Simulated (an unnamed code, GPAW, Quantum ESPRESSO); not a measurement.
# The (001) face of ZrSnTe (12-atom slab): surface electronic structure, part 3 of 9

Aim: the bands that angle-resolved photoemission would see on the (001) face of ZrSnTe (12-atom slab), and the vacuum level.

What experiments report for this system:
- Band energy, binding energy of the turning point of the alpha2 band along Gamma-X, below Fermi level: 80 meV (ARPES; flux-grown single crystal cleaved in situ, Zr and Te terminated (001) surface; surface-derived band, mainly from the top unit cell; compare with a slab calculation, not bulk). “Emergence of topological bands on the surface of ZrSnTe crystal”, 2016, arxiv:1601.07294.

unnamed code, Quantum ESPRESSO 7.5 and GPAW 26.7.0; DFT, LDA, plane-wave PAW, default files, scalar-relativistic (the session's first sound run).

So far, work function, upper face (eV): step 3 (relaxing the atoms) 4.79; step 4 (bands by layer) 4.80.

## 5. With spin–orbit coupling

This step: DFT, LDA, plane-wave PAW, default files, with spin-orbit coupling (unnamed code).

Spin–orbit coupling splits and shifts levels of heavy atoms, so the bands are solved again with spinors.

input.yaml reads:

```yaml
crystal:
  lattice:
    - [4.09707926, 0.0, 0.0]
    - [0.0, 4.09707926, 0.0]
    - [0.0, 0.0, 31.47337887]
  atoms:
    - { symbol: Te, position: [1.0, 0.5, 0.742364237] }
    - { symbol: Zr, position: [0.5, 1.0, 0.7087126672] }
    - { symbol: Sn, position: [0.5, 0.5, 0.637697396] }
    - { symbol: Sn, position: [1.0, 1.0, 0.637697396] }
    - { symbol: Zr, position: [1.0, 0.5, 0.566001049] }
    - { symbol: Te, position: [0.5, 1.0, 0.53333443] }
    - { symbol: Te, position: [1.0, 0.5, 0.46666557] }
    - { symbol: Zr, position: [0.5, 1.0, 0.433998951] }
    - { symbol: Sn, position: [0.5, 0.5, 0.362302604] }
    - { symbol: Sn, position: [1.0, 1.0, 0.362302604] }
    - { symbol: Zr, position: [1.0, 0.5, 0.2912873328] }
    - { symbol: Te, position: [0.5, 1.0, 0.257635763] }
kpoints:
  mp_grid: { grid: [10, 10, 1] }
  band_path:
    path: [[0.5, 0.5, 0.0], [0.0, 0.0, 0.0], [0.5, 0.0, 0.0], [0.5, 0.5, 0.0]]
    npoints: 20
scf:
  occupations: { method: fermi_dirac, width: 0.05 }
  n_extra_bands: 34
hamiltonian:
  xc: lda
  pseudopotentials: { kind: paw_fr }
output:
  forces: true
  write_potential: true
  volumetric_format: []
  fatbands: true
magnetization:
  noncollinear: true
  spin_orbit: true
```

Command:

```sh
$ dft run input.yaml --threads 4 --pin off --max-ram 14336MiB --backend cpu --events-out ev --progress --plain --runs-dir out
```

Numbers of over 12 decimals in the logs are rounded to 6 here.

What it wrote:

```text
[...]
non-collinear run that drives no moment, with spin-orbit: no starting moment large enough to seed its density (crystal.atoms[].spin), no starting occupations that ask for one, no magnetisation constraint and no magnetic field, so the semilocal B_xc is pinned to zero
Crystal: 12 atoms, lattice volume = 528.314 Å³
Basis set: ecut = 420 eV, 10321 PW (Γ)
Bands: 202, of which v1, the nominal top of the filled ones, is band 168 counted from 1 (167 counted from 0)
Symmetry: 16 space group operations + 16 with time reversal
[...]
k-points: 21 of 100
Projection manifold: j_resolved (fully-relativistic pseudo-atomic orbitals)
[...]
SCF iter   1: F=—  HF=-67167.925307 eV  |F-HF|=—  |Δ(HF+E_count)|=         —  Δρ=1.91e-2  dr2=5.93e0  dr2_m=0.00e0 (ungated)  ethr=3.10e-3  |M|=0.00e0 ∫|m|=0.00e0 μB  |m|>n=0.0e0 m-floor=0.0e0 τ_xc=0.0e0  β_m=1.00  ⟨swp⟩=8.2  Hψ=11767  notcnv=0  defer=24
[...]
spin=Noncollinear: LDOS preconditioning applied to the charge; magnetization (m_x, m_y, m_z) channels mix plain (no charge-response kernel on spin).
SCF iter   2: F=—  HF=-67167.186060 eV  |F-HF|=—  |Δ(HF+E_count)|=   7.39e-1  Δρ=1.16e-2  dr2=2.49e0  dr2_m=0.00e0 (ungated)  ethr=3.10e-3  |M|=0.00e0 ∫|m|=0.00e0 μB  |m|>n=0.0e0 m-floor=0.0e0 τ_xc=0.0e0  β_m=0.84  ⟨swp⟩=3.2  Hψ=4131  notcnv=0  defer=380
[...]
SCF iter   9: F=-67166.633196 eV  HF=-67166.633196 eV  |F-HF|=9.97e-9  |Δ(HF+E_count)|=   2.43e-7  Δρ=1.42e-6  dr2=1.16e-8  dr2_m=0.00e0 (ungated)  ethr=5.95e-11  |M|=0.00e0 ∫|m|=0.00e0 μB  |m|>n=0.0e0 m-floor=0.0e0 τ_xc=0.0e0  ⟨swp⟩=20.3  Hψ=18489  notcnv=0
SCF 1 converged in 9 iterations: F = -67166.633196 eV  dr2 = 1.16e-8
[...]
SCF converged after 9 iterations
Magnetization: |M| = 0.0000 μB,  M = (+0.0000, +0.0000, +0.0000) μB
Absolute magnetization: 0.0000 μB (∫|m|)
  site 0: m = (+0.0000, +0.0000, +0.0000) μB, |m| = 0.0000 μB  (R = 1.27 Å)
  site 1: m = (+0.0000, +0.0000, +0.0000) μB, |m| = 0.0000 μB  (R = 1.25 Å)
  site 2: m = (+0.0000, +0.0000, +0.0000) μB, |m| = 0.0000 μB  (R = 1.20 Å)
  site 3: m = (+0.0000, +0.0000, +0.0000) μB, |m| = 0.0000 μB  (R = 1.20 Å)
  site 4: m = (+0.0000, +0.0000, +0.0000) μB, |m| = 0.0000 μB  (R = 1.26 Å)
  site 5: m = (+0.0000, +0.0000, +0.0000) μB, |m| = 0.0000 μB  (R = 1.27 Å)
  site 6: m = (+0.0000, +0.0000, +0.0000) μB, |m| = 0.0000 μB  (R = 1.27 Å)
  site 7: m = (+0.0000, +0.0000, +0.0000) μB, |m| = 0.0000 μB  (R = 1.26 Å)
  site 8: m = (+0.0000, +0.0000, +0.0000) μB, |m| = 0.0000 μB  (R = 1.20 Å)
  site 9: m = (+0.0000, +0.0000, +0.0000) μB, |m| = 0.0000 μB  (R = 1.20 Å)
  site 10: m = (+0.0000, +0.0000, +0.0000) μB, |m| = 0.0000 μB  (R = 1.25 Å)
  site 11: m = (+0.0000, +0.0000, +0.0000) μB, |m| = 0.0000 μB  (R = 1.27 Å)
Free energy (F): -67166.633196 eV
[...]
Internal energy: -67166.602942 eV  (E = F + TS)
E sigma→0 (E₀):  -67166.618069 eV
Entropy (-TS):   -0.030254 eV (-2.521 meV/atom)
Fermi energy:    5.104927 eV
[...]
--- Forces (eV/Å), atoms counted from 1 ---
  atom   1  Te     0.00000000     0.00000000     0.01638420
  atom   2  Zr     0.00000000     0.00000000    -0.03630195
  atom   3  Sn     0.00000000     0.00000000    -0.01333179
  atom   4  Sn     0.00000000     0.00000000    -0.01333179
  atom   5  Zr     0.00000000     0.00000000    -0.40350005
  atom   6  Te     0.00000000     0.00000000    -0.09771066
  atom   7  Te     0.00000000     0.00000000     0.09771066
  atom   8  Zr     0.00000000     0.00000000     0.40350005
  atom   9  Sn     0.00000000     0.00000000     0.01333179
  atom  10  Sn     0.00000000     0.00000000     0.01333179
  atom  11  Zr     0.00000000     0.00000000     0.03630195
  atom  12  Te     0.00000000     0.00000000    -0.01638420
  max |Σ_I F_I| component: 1.46e-16 eV/Å
--- Band table (eV; the first three rows and the last of 21) ---
  k-point 0: bands = [... 164 lower, 4.3161, 4.3161, 4.4269, 4.4269, 5.4422, 5.4422, 5.5073, 5.5073, ... 30 higher]
  k-point 1: bands = [... 164 lower, 4.1697, 4.1697, 4.4854, 4.4854, 5.4821, 5.4821, 5.6558, 5.6558, ... 30 higher]
  k-point 2: bands = [... 164 lower, 4.3849, 4.3849, 4.5252, 4.5252, 5.4944, 5.4944, 5.5175, 5.5175, ... 30 higher]
  k-point 20: bands = [... 164 lower, 3.2357, 3.2357, 3.2357, 3.2357, 6.2728, 6.2728, 6.2728, 6.2728, ... 30 higher]
```

It took 14 min on 4 threads of Intel Xeon Platinum 8375C at 2.90GHz (Ice Lake), shared host; peak memory 8.9 GiB.

Numbers from this step:

```
free energy               : -67166.6332 eV
energy at zero smearing   : -67166.6181 eV
smearing term TS          : 0.03025 eV
Fermi energy              : 5.105 eV
work function, upper face : 4.782 eV
work function, lower face : 4.782 eV
```

The electronic bands at the labelled points (eV, zero at the Fermi level; # counts the bands kept):

```csv
point,#37,#38,#39,#40,#41,#42,#43,#44
M,-1.87,-1.87,-1.87,-1.87,1.17,1.17,1.17,1.17
Γ,-0.79,-0.79,-0.68,-0.68,0.34,0.34,0.40,0.40
X,-0.38,-0.38,-0.38,-0.38,-0.33,-0.33,-0.33,-0.33
M,-1.87,-1.87,-1.87,-1.87,1.17,1.17,1.17,1.17
```

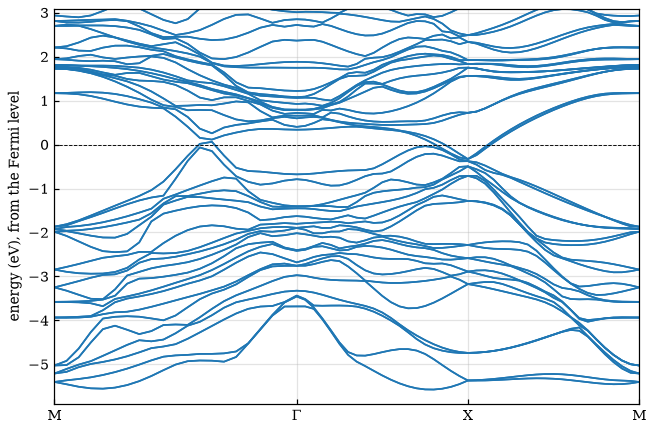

Electronic bands along the path.

Side by side:

```csv
quantity,this run,base run,difference
"work function, upper face (eV)",4.7815,4.8029,-0.0214
"work function, lower face (eV)",4.7815,4.8029,-0.0214
```

Of the bands kept, 6 cross the Fermi level on this path (spinor bands, one electron each).

## 6. Core levels by total-energy differences

This step: DFT, LDA, plane-wave PAW, default files, scalar-relativistic (unnamed code).

System of this step: ZrSnTe. The cell holds 48 atoms: 16 Te, 16 Zr and 16 Sn. Cell: a = 8.194 Å, b = 8.194 Å, c = 31.473 Å, α = 90.0°, β = 90.0°, γ = 90.0°. It derives from ZrSnTe. How the cell was made: stoichiometric; both faces alike. Regions: L1, 4 atoms (4 Te); L2, 4 atoms (4 Zr); L3, 8 atoms (8 Sn); mid, 8 atoms (8 Te); rest, 24 atoms (12 Zr, 8 Sn and 4 Te). Vacuum lies along c.

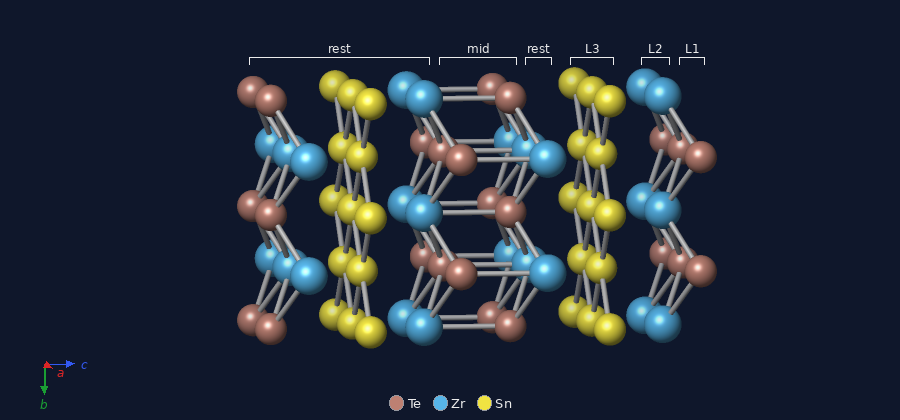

The cell of this step (tellurium pink, zirconium blue, tin yellow). Some periodic images of atoms are drawn too.

Core levels are what XPS measures. Each chosen atom gets a core hole in a self-consistent pass of its own, in a cell repeated 2×2×1 to part the hole from its images.

input.yaml reads:

```yaml
crystal:
  lattice:
    - [8.19415852, 0.0, 0.0]
    - [0.0, 8.19415852, 0.0]
    - [0.0, 0.0, 31.47337887]
  atoms:
    - { symbol: Te_h, position: [0.5, 0.25, 0.742364237] }
    - { symbol: Te, position: [0.5, 0.75, 0.742364237] }
    - { symbol: Te, position: [1.0, 0.25, 0.742364237] }
    - { symbol: Te, position: [1.0, 0.75, 0.742364237] }
    - { symbol: Zr_h, position: [0.25, 0.5, 0.7087126672] }
    - { symbol: Zr, position: [0.25, 1.0, 0.7087126672] }
    - { symbol: Zr, position: [0.75, 0.5, 0.7087126672] }
    - { symbol: Zr, position: [0.75, 1.0, 0.7087126672] }
    - { symbol: Sn, position: [0.25, 0.25, 0.637697396] }
    - { symbol: Sn, position: [0.25, 0.75, 0.637697396] }
    - { symbol: Sn, position: [0.75, 0.25, 0.637697396] }
    - { symbol: Sn, position: [0.75, 0.75, 0.637697396] }
    - { symbol: Sn_h, position: [0.5, 0.5, 0.637697396] }
    - { symbol: Sn, position: [0.5, 1.0, 0.637697396] }
    - { symbol: Sn, position: [1.0, 0.5, 0.637697396] }
    - { symbol: Sn, position: [1.0, 1.0, 0.637697396] }
    - { symbol: Zr, position: [0.5, 0.25, 0.566001049] }
    - { symbol: Zr, position: [0.5, 0.75, 0.566001049] }
    - { symbol: Zr, position: [1.0, 0.25, 0.566001049] }
    - { symbol: Zr, position: [1.0, 0.75, 0.566001049] }
    - { symbol: Te_h, position: [0.25, 0.5, 0.53333443] }
    - { symbol: Te, position: [0.25, 1.0, 0.53333443] }
    - { symbol: Te, position: [0.75, 0.5, 0.53333443] }
    - { symbol: Te, position: [0.75, 1.0, 0.53333443] }
    - { symbol: Te, position: [0.5, 0.25, 0.46666557] }
    - { symbol: Te, position: [0.5, 0.75, 0.46666557] }
    - { symbol: Te, position: [1.0, 0.25, 0.46666557] }
    - { symbol: Te, position: [1.0, 0.75, 0.46666557] }
    - { symbol: Zr, position: [0.25, 0.5, 0.433998951] }
    - { symbol: Zr, position: [0.25, 1.0, 0.433998951] }
    - { symbol: Zr, position: [0.75, 0.5, 0.433998951] }
    - { symbol: Zr, position: [0.75, 1.0, 0.433998951] }
    - { symbol: Sn, position: [0.25, 0.25, 0.362302604] }
    - { symbol: Sn, position: [0.25, 0.75, 0.362302604] }
    - { symbol: Sn, position: [0.75, 0.25, 0.362302604] }
    - { symbol: Sn, position: [0.75, 0.75, 0.362302604] }
    - { symbol: Sn, position: [0.5, 0.5, 0.362302604] }
    - { symbol: Sn, position: [0.5, 1.0, 0.362302604] }
    - { symbol: Sn, position: [1.0, 0.5, 0.362302604] }
    - { symbol: Sn, position: [1.0, 1.0, 0.362302604] }
    - { symbol: Zr, position: [0.5, 0.25, 0.2912873328] }
    - { symbol: Zr, position: [0.5, 0.75, 0.2912873328] }
    - { symbol: Zr, position: [1.0, 0.25, 0.2912873328] }
    - { symbol: Zr, position: [1.0, 0.75, 0.2912873328] }
    - { symbol: Te, position: [0.25, 0.5, 0.257635763] }
    - { symbol: Te, position: [0.25, 1.0, 0.257635763] }
    - { symbol: Te, position: [0.75, 0.5, 0.257635763] }
    - { symbol: Te, position: [0.75, 1.0, 0.257635763] }
kpoints:
  mp_grid: { grid: [6, 6, 1] }
scf:
  occupations: { method: fermi_dirac, width: 0.05 }
  n_extra_bands: 11
hamiltonian:
  xc: lda
  pseudopotentials: { kind: paw }
output:
  forces: true
  write_potential: true
  volumetric_format: []
  core_levels:
    shells: { Sn_h: "3d", Zr_h: "3d", Te_h: "3d" }
    counted_from: fermi_level
    add_spin: false
```

What it wrote:

```text
scf.n_extra_bands = 11 over 336 filled bands (N_el = 672.0): the run solves 347 bands
Engine: dft, x86_64-unknown-linux-gnu
Pseudopotentials: kind: paw
Pseudopotential: Te, paw, valence charge 16, recommended cutoff 420 eV (normal), Te.paw
Pseudopotential: Zr, paw, valence charge 12, recommended cutoff 420 eV (normal), Zr.paw
Pseudopotential: Sn, paw, valence charge 14, recommended cutoff 420 eV (normal), Sn.paw
Functional definition: SPW92
  exchange = slater_x
  correlation = pw_c
Crystal: 48 atoms, lattice volume = 2113.256 Å³
Basis set: ecut = 420 eV, 41441 PW (Γ)
Bands: 347, of which v1, the nominal top of the filled ones, is band 336 counted from 1 (335 counted from 0)
Symmetry: 1 space group operations
Space group: P1 (ITA 1), of the structure as read, at distance tolerance 1.3e-4 Å
k-points: 20 of 36 (time reversal used)
Non-local potential: Te, projectors of the file, l = 0: 2, l = 1: 2, l = 2: 2, l = 3: 2
Non-local potential: Zr, projectors of the file, l = 0: 3, l = 1: 2, l = 2: 2, l = 3: 2
Non-local potential: Sn, projectors of the file, l = 0: 2, l = 1: 2, l = 2: 2, l = 3: 2
PAW form: soft (Blöchl's): semilocal exchange-correlation on the pseudo side does not see the compensation charge
PAW frozen core: Te, regenerated for the run's functional, and the local potential with it (the file was generated under x = pbe(κ = 0.804, μ = 0.219515), c = pbe(β = 0.066725))
PAW frozen core: Zr, regenerated for the run's functional, and the local potential with it (the file was generated under x = pbe(κ = 0.804, μ = 0.219515), c = pbe(β = 0.066725))
PAW frozen core: Sn, regenerated for the run's functional, and the local potential with it (the file was generated under x = pbe(κ = 0.804, μ = 0.219515), c = pbe(β = 0.066725))
PAW one-centre angular grid: Te, 590 points (default); XC on 64 Gauss nodes
PAW one-centre angular grid: Zr, 590 points (default); XC on 64 Gauss nodes
PAW one-centre angular grid: Sn, 590 points (default); XC on 64 Gauss nodes
Initial density: superposition of atomic densities (neutral atoms: chi_scale 0, normalization atom), corrected by the library's trained network
Initial wavefunctions: pseudopotential atomic-orbital guess
Functional: x = slater, c = lda
SCF iter   1: F=—  HF=-268578.747877 eV  |F-HF|=—  |Δ(HF+E_count)|=         —  Δρ=5.37e-3  dr2=4.59e-1  ethr=1.77e-3  ⟨swp⟩=8.8  Hψ=21250  notcnv=0
preconditioner: auto → LDOS  [metal: Δε(μ)=0.083 eV  Ē_g=5.258 eV  σ=0.050 eV  W_gap=0.38  n_scr=398 (ndim 8)  ℏωp=12.1 eV  f_vac=0.417  D(μ)=13.45/eV (n_scr^D=38)  β→1.0]
SCF iter   2: F=—  HF=-268578.695279 eV  |F-HF|=—  |Δ(HF+E_count)|=   5.26e-2  Δρ=2.25e-3  dr2=2.32e-1  ethr=6.83e-5  ⟨swp⟩=5.9  Hψ=19488  notcnv=0
SCF iter   3: F=—  HF=-268578.637745 eV  |F-HF|=—  |Δ(HF+E_count)|=   5.75e-2  Δρ=5.54e-4  dr2=2.52e-2  ethr=3.45e-5  ⟨swp⟩=3.4  Hψ=11420  notcnv=0
SCF iter   4: F=—  HF=-268578.634053 eV  |F-HF|=—  |Δ(HF+E_count)|=   3.69e-3  Δρ=1.91e-4  dr2=1.58e-3  ethr=3.75e-6  ⟨swp⟩=2.5  Hψ=13585  notcnv=0
SCF iter   5: F=—  HF=-268578.633812 eV  |F-HF|=—  |Δ(HF+E_count)|=   2.40e-4  Δρ=4.08e-5  dr2=8.93e-5  ethr=2.35e-7  ⟨swp⟩=3.1  Hψ=14779  notcnv=0
SCF iter   6: F=—  HF=-268578.633807 eV  |F-HF|=—  |Δ(HF+E_count)|=   5.18e-6  Δρ=1.34e-5  dr2=5.14e-6  ethr=1.33e-8  ⟨swp⟩=3.3  Hψ=14210  notcnv=0
SCF iter   7: F=—  HF=-268578.633813 eV  |F-HF|=—  |Δ(HF+E_count)|=   6.00e-6  Δρ=5.41e-6  dr2=1.04e-6  ethr=7.64e-10  ⟨swp⟩=3.4  Hψ=15141  notcnv=0
SCF iter   8: F=-268578.633814 eV  HF=-268578.633814 eV  |F-HF|=7.31e-8  |Δ(HF+E_count)|=   4.10e-7  Δρ=1.32e-6  dr2=5.42e-8  ethr=1.49e-11  ⟨swp⟩=21.7  Hψ=61096  notcnv=0
SCF 1 converged in 8 iterations: F = -268578.633814 eV  dr2 = 5.42e-8
[...]
WARN: The output density's exchange-correlation potential varies sharply where the density is thin. Do not read a vacuum level from v_tot or v_xc, or from such a field of the output density. On a cell that repeats whose density bears no net charge and no dipole along the vacuum's axis use v_es (v_loc + v_h of the components); under efield.dipole_correction with no amplitude use v_es + v_field, which holds any externa [...]
── core hole 1/4: 3d of Te_h 0 ──
── 3d of Te_h 0: 572.415 eV over the cell without the hole, in 11 iterations ──
── core hole 2/4: 3d of Zr_h 4 ──
```

Run time: 27 min. Hardware: 4 threads; peak memory 11 GiB.

The run was cut off at the time limit after its SCF loop had closed; no result of it is taken.

(Continued in part 4 of 9.)

[Logs are printed without paths, hosts, clocks, repeated set-up lines and the standing remarks that a program may print on its own settings, such as how far it seeks lower states.]

[Hosts, paths, dates, database ids (printed as entryN), source tags and the programs' standing remarks are cut or masked in the printed files.]

[Maps of the electrostatic potential energy from the unnamed code leave out the sawtooth potential of an applied field or a dipole correction, so their vacuum need not be flat; work functions include it.]
